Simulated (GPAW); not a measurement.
# XANES of YRh at the Rh L₃ edge

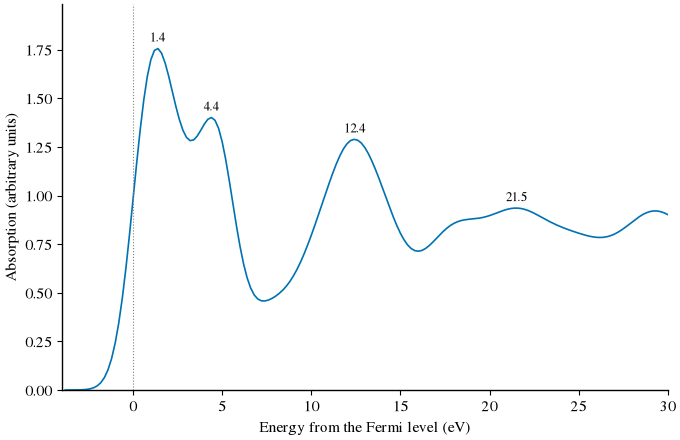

YRh (space group Pm3̄m, No. 221); a = 3.407 Å. The nearest neighbours of the Rh atom in question are eight Y at 2.95 Å and six Rh at 3.41 Å. GPAW gave the spectrum, with LDA and dipole transitions into the empty bands. One of the 8 atoms of the repeated cell carries a core hole, and the excited electron sits in the lowest empty state. The lines are broadened by a Gaussian of 2.13 eV full width that widens to 3.5 eV at 25 eV.

An L₃ edge shows transitions from the 2p level into empty d and, weakly, s states on the absorbing atom. The curve peaks 1.4 eV above the Fermi level; further maxima stand at 4.4 eV, 12.4 eV, 21.5 eV and 29.3 eV (80 %, 73 %, 53 % and 52 % of its height). Half of the greatest height is reached at −0.1 eV. The L₂ edge, which follows at higher energy, isn't included. With holes 5.9 Å apart the shape may not be converged with the size of the cell.

Unless a measurement is named, the values are calculated.

Wall times of the underlying runs (GPAW, LDA, YRh, cutoff 430 eV), all on 4 MPI ranks of Intel Xeon Platinum 8488C (Sapphire Rapids), shared host:

| run | atoms | k-mesh | spectrum's k-mesh | empty bands | core hole | wall time |
| --- | --- | --- | --- | --- | --- | --- |
| SCF | 2 | 7×7×7 | – | – | – | 11 s |
| core-level spectrum | 8 | 5×5×5 | 6×6×6 | 137 | XCH | 61 s |
